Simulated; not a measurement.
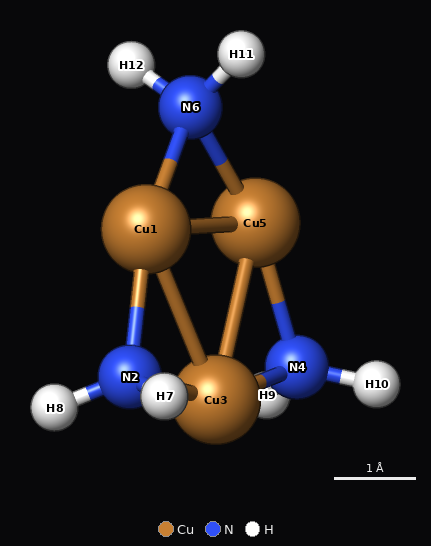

The structure as given in the input (ball-and-stick view, seen at a tilt; atoms are numbered from 1 in the order of the input). Sticks mark near contacts.

## Geometry relaxation of Cu3N3H6

- system: Cu3N3H6 ((CuNH2)3 ring)
- method: RKS B3LYP-D4/def2-SVP

The geometry: GFN2-xTB start. Figures and captions count atoms from 1; the log counts them from 0 in places.

Input file:
```yaml
crystal:
  periodic: [false, false, false]
  atoms:
    - {symbol: Cu, position_ang: [-0.370410, 1.258470, 0.588230]}
    - {symbol: N, position_ang: [0.787050, 0.565180, 1.973480]}
    - {symbol: Cu, position_ang: [0.887310, -0.893140, 0.704900]}
    - {symbol: N, position_ang: [0.564390, -1.925570, -0.899740]}
    - {symbol: Cu, position_ang: [-0.517590, -0.371770, -1.294760]}
    - {symbol: N, position_ang: [-1.351430, 1.360140, -1.073930]}
    - {symbol: H, position_ang: [1.641180, 1.077150, 2.149230]}
    - {symbol: H, position_ang: [0.356740, 0.363270, 2.866030]}
    - {symbol: H, position_ang: [0.075610, -2.803220, -0.783990]}
    - {symbol: H, position_ang: [1.360550, -2.090410, -1.500890]}
    - {symbol: H, position_ang: [-1.073120, 2.084900, -1.721970]}
    - {symbol: H, position_ang: [-2.360260, 1.374990, -1.006590]}
basis:
  gaussian: {orbitals: def2-SVP}
hamiltonian: {xc: {name: B3LYP}, dispersion: d4}
scf: {lower_state_search: "off"}
output: {orbitals: {seedname: orbitals}}
relax: {f_tol: 0.02, max_steps: 100}
```

Machine: 4 threads of Arm Neoverse V1, 23 GiB of memory available, shared host.

Run as:
```bash
dft run in.yaml --threads 4 --pin off --events-out ev --progress --plain --max-ram 4787MiB
```

What the program printed:
```
Functional definition: B3LYP
  name "B3LYP"
  cite "Stephens, Devlin, Chabalowski & Frisch, J. Phys. Chem. 98, 11623 (1994) doi:10.1021/j100096a001"
  cite "Becke, Phys. Rev. A 38, 3098 (1988) doi:10.1103/PhysRevA.38.3098"
  cite "Lee, Yang & Parr, Phys. Rev. B 37, 785 (1988) doi:10.1103/PhysRevB.37.785"
  cite "Vosko, Wilk & Nusair, Can. J. Phys. 58, 1200 (1980) doi:10.1139/p80-159"
  parameter a0 = 0.2
  parameter ax = 0.72
  parameter ac = 0.81
  exchange = (1 - a0 - ax)*slater_x + ax*b88_x + a0*exact_x
  correlation = (1 - ac)*vwn_rpa_c + ac*lyp_c
these checks for a lower state are left out or cut short: stability, starts, cluster_reference, orbital_swaps, neighbouring_geometries, increment
1950 factors; integrals over basis functions are off by at most 3.2e-4 eV
mean field evaluation 1: about -138454.5779 eV, gradient 1.1e2 eV
mean field evaluation 2: about -138297.6568 eV, gradient 3.3e2 eV
mean field evaluation 4: about -138475.6927 eV, gradient 1.3e1 eV
mean field evaluation 8: about -138475.9702 eV, gradient 4.2e-1 eV
mean field evaluation 16: about -138476.1631 eV, gradient 1.2e-3 eV
mean field -138476.16310563 eV, -5088.9051316172 hartree, gradient 5.5e-6 eV, S^2 0.000000; 0 other end points of the search recorded, 0 dependent functions left out
the calculation of the forces begins
reference -138476.16343702 eV, -5088.9051437959 hartree; 57, 57 occupied and 108, 108 virtual orbitals, 1950 factors
relax step   1: F+E_penalty+E_count = -138476.78282993 eV  Δ(F+E_penalty+E_count) = +0.000e0 eV  max|allowed force component| = 7.402e-1 eV/Å  Δτ_max = 0.0000 Å  (18 SCF iters, accepted)
these checks for a lower state are left out or cut short: stability, starts, cluster_reference, orbital_swaps, neighbouring_geometries, increment
1950 factors; integrals over basis functions are off by at most 3.3e-4 eV
mean field -138476.18637433 eV, -5088.9059867262 hartree, gradient 7.2e-6 eV, S^2 0.000000; 0 other end points of the search recorded, 0 dependent functions left out
the calculation of the forces begins
reference -138476.18670581 eV, -5088.9059989081 hartree; 57, 57 occupied and 108, 108 virtual orbitals, 1950 factors
relax step   2: F+E_penalty+E_count = -138476.80644725 eV  Δ(F+E_penalty+E_count) = -2.362e-2 eV  max|allowed force component| = 3.252e-1 eV/Å  Δτ_max = 0.0128 Å  (23 SCF iters, accepted)
these checks for a lower state are left out or cut short: stability, starts, cluster_reference, orbital_swaps, neighbouring_geometries, increment
1950 factors; integrals over basis functions are off by at most 3.4e-4 eV
mean field evaluation 32: about -138476.1940 eV, gradient 6.3e-4 eV
mean field -138476.19400469 eV, -5088.9062671368 hartree, gradient 6.6e-6 eV, S^2 0.000000; 0 other end points of the search recorded, 0 dependent functions left out
the calculation of the forces begins
reference -138476.19433596 eV, -5088.9062793106 hartree; 57, 57 occupied and 108, 108 virtual orbitals, 1950 factors
relax step   3: F+E_penalty+E_count = -138476.81493418 eV  Δ(F+E_penalty+E_count) = -8.487e-3 eV  max|allowed force component| = 9.016e-3 eV/Å  Δτ_max = 0.0188 Å  (24 SCF iters, accepted)
```

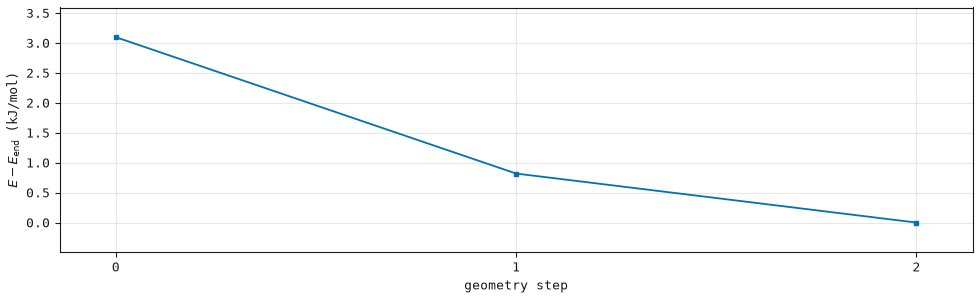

Progress of the relaxation, step by step (the first geometry is step 0 here and step 1 in the log).

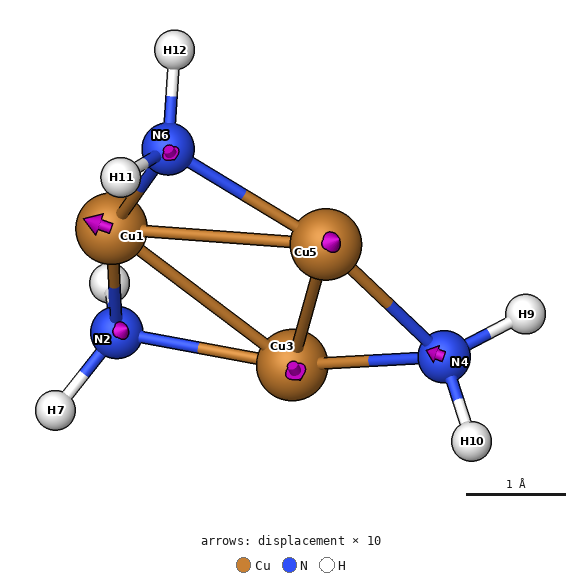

The starting structure with the displacements as pink arrows, magnified 10 times (ball-and-stick view, seen at a tilt). The two geometries are laid on each other by the best rigid fit. The energy falls by 3.10 kJ/mol in 2 geometry steps. The largest force component goes from 0.74 to 0.009 eV/Å. The largest move after the best rigid fit is that of Cu1, 0.032 Å. By element the largest moves are Cu 0.032 Å, N 0.020 Å, H 0.004 Å. Among the contacts that change: Cu1–Cu3 2.495 → 2.545 Å, Cu3–Cu5 2.499 → 2.545 Å, Cu3–N4 1.935 → 1.925 Å, N2–H7 1.011 → 1.021 Å. Among the angles that change: N2–Cu1–N6 159.8° → 157.2°, Cu3–N4–Cu5 80.5° → 82.8°. (Atoms are counted from 1 in the order of the input.)

```
Total energy: -138476.81526544 eV, -5088.9290980484 hartree
Atom 0 at    -0.377707     1.286575     0.600775 Å, force     0.001396    -0.004584    -0.002166 eV/Å
Atom 1 at     0.779919     0.559778     1.955666 Å, force    -0.000156    -0.000516    -0.000800 eV/Å
Atom 2 at     0.903743    -0.909139     0.718259 Å, force    -0.003938     0.003497    -0.002916 eV/Å
Atom 3 at     0.559706    -1.907811    -0.890647 Å, force     0.000409     0.000610     0.000624 eV/Å
Atom 4 at    -0.526313    -0.377698    -1.318912 Å, force     0.001985     0.001713     0.005228 eV/Å
Atom 5 at    -1.339760     1.348012    -1.064972 Å, force     0.000860    -0.000661    -0.000264 eV/Å
Atom 6 at     1.641293     1.072868     2.148411 Å, force     0.002062     0.001643     0.009016 eV/Å
Atom 7 at     0.357534     0.361831     2.863844 Å, force     0.004605     0.003097     0.007628 eV/Å
Atom 8 at     0.075567    -2.800273    -0.783431 Å, force     0.003399    -0.007320    -0.004499 eV/Å
Atom 9 at     1.359185    -2.089298    -1.499151 Å, force     0.001016    -0.008767    -0.003152 eV/Å
Atom 10 at    -1.074342     2.082620    -1.722463 Å, force    -0.007220     0.005088    -0.003740 eV/Å
Atom 11 at    -2.358805     1.372523    -1.007379 Å, force    -0.004418     0.006201    -0.004959 eV/Å
Dipole moment:     0.000116     0.000009    -0.000038 e Å
Checks for a lower state left out: stability, starts, cluster_reference, orbital_swaps, neighbouring_geometries, increment
```

Trajectory as extended XYZ (Å, eV, eV/Å), 3 frames, from step=1 to step=3:
```
12
Properties=species:S:1:pos:R:3:forces:R:3 step=1 energy=-138476.78283
Cu   -0.3704    1.2585    0.5882   -0.0629   0.2364   0.1177
N     0.7871    0.5652    1.9735   -0.2931  -0.2234  -0.7402
Cu    0.8873   -0.8931    0.7049    0.1536  -0.1515   0.1204
N     0.5644   -1.9256   -0.8997   -0.2117   0.7197   0.3461
Cu   -0.5176   -0.3718   -1.2948   -0.0878  -0.0622  -0.2254
N    -1.3514    1.3601   -1.0739    0.4981  -0.5114   0.3855
H     1.6412    1.0772    2.1492    0.3173   0.1902   0.1458
H     0.3567    0.3633    2.8660   -0.1047  -0.0415   0.3812
H     0.0756   -2.8032   -0.7840   -0.1346  -0.3748  -0.0040
H     1.3605   -2.0904   -1.5009    0.2883  -0.1421  -0.2408
H    -1.0731    2.0849   -1.7220    0.0308   0.2963  -0.2601
H    -2.3603    1.3750   -1.0066   -0.3934   0.0643  -0.0262
12
Properties=species:S:1:pos:R:3:forces:R:3 step=2 energy=-138476.80645
Cu   -0.3734    1.2699    0.5933   -0.0356   0.1340   0.0672
N     0.7841    0.5629    1.9660   -0.1282  -0.0992  -0.3252
Cu    0.8941   -0.8996    0.7104    0.0857  -0.0860   0.0670
N     0.5624   -1.9181   -0.8959   -0.0907   0.3156   0.1534
Cu   -0.5212   -0.3741   -1.3046   -0.0498  -0.0352  -0.1269
N    -1.3466    1.3551   -1.0701    0.2170  -0.2247   0.1663
H     1.6436    1.0767    2.1485    0.0832   0.0507   0.0809
H     0.3553    0.3617    2.8670    0.0012   0.0068   0.1264
H     0.0738   -2.8038   -0.7829   -0.0109  -0.1237  -0.0255
H     1.3622   -2.0894   -1.5016    0.0703  -0.0793  -0.0711
H    -1.0720    2.0855   -1.7237   -0.0301   0.0932  -0.0790
H    -2.3623    1.3734   -1.0062   -0.1120   0.0479  -0.0335
12
Properties=species:S:1:pos:R:3:forces:R:3 step=3 energy=-138476.81493
Cu   -0.3777    1.2866    0.6008    0.0014  -0.0046  -0.0022
N     0.7799    0.5598    1.9557   -0.0002  -0.0005  -0.0008
Cu    0.9037   -0.9091    0.7183   -0.0039   0.0035  -0.0029
N     0.5597   -1.9078   -0.8906    0.0004   0.0006   0.0006
Cu   -0.5263   -0.3777   -1.3189    0.0020   0.0017   0.0052
N    -1.3398    1.3480   -1.0650    0.0009  -0.0007  -0.0003
H     1.6413    1.0729    2.1484    0.0021   0.0016   0.0090
H     0.3575    0.3618    2.8638    0.0046   0.0031   0.0076
H     0.0756   -2.8003   -0.7834    0.0034  -0.0073  -0.0045
H     1.3592   -2.0893   -1.4992    0.0010  -0.0088  -0.0032
H    -1.0743    2.0826   -1.7225   -0.0072   0.0051  -0.0037
H    -2.3588    1.3725   -1.0074   -0.0044   0.0062  -0.0050
```

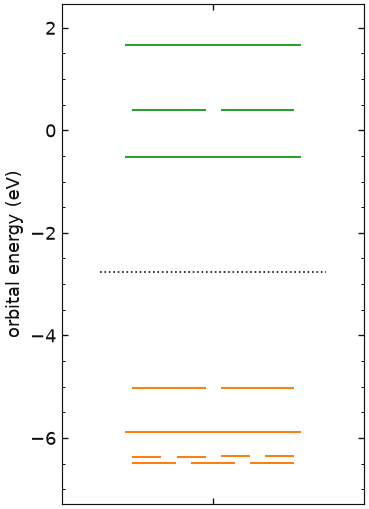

Orbital energies near the frontier; the dotted line parts filled from empty levels, and levels within 0.02 eV of each other stand side by side. Highest filled −5.02 eV, lowest empty −0.52 eV, 4.50 eV apart.

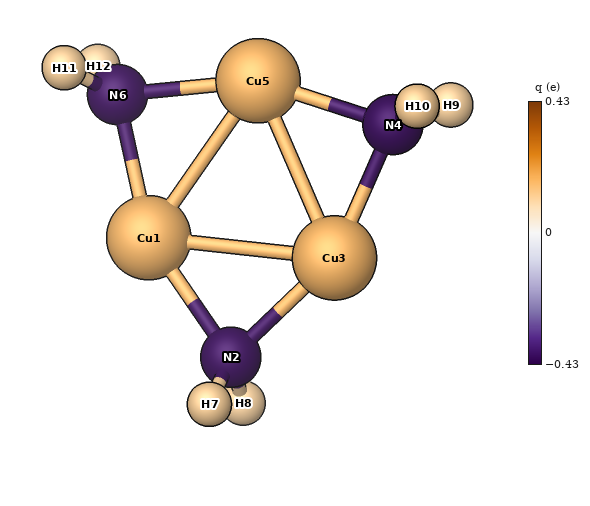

Mulliken charges, as the colour of each atom (ball-and-stick view, seen at a tilt; atoms are numbered from 1 in the order of the input; Mulliken charges depend strongly on the basis). By element: Cu +0.17, N −0.41 and H +0.12 e.

Key numbers:

| quantity | value |
| --- | --- |
| outcome | converged |
| total energy | −138476.8153 eV |
| mean-field energy | −138476.1943 eV |
| dispersion energy | −0.6209 eV |
| HOMO | −5.02 eV |
| LUMO | −0.52 eV |
| largest force (length of the vector) at the end | 0.010 eV/Å |
| dipole moment | 0.00 D |
| wall time | 16 s (CPU time 57 s) |
| peak memory | 0.61 GiB |
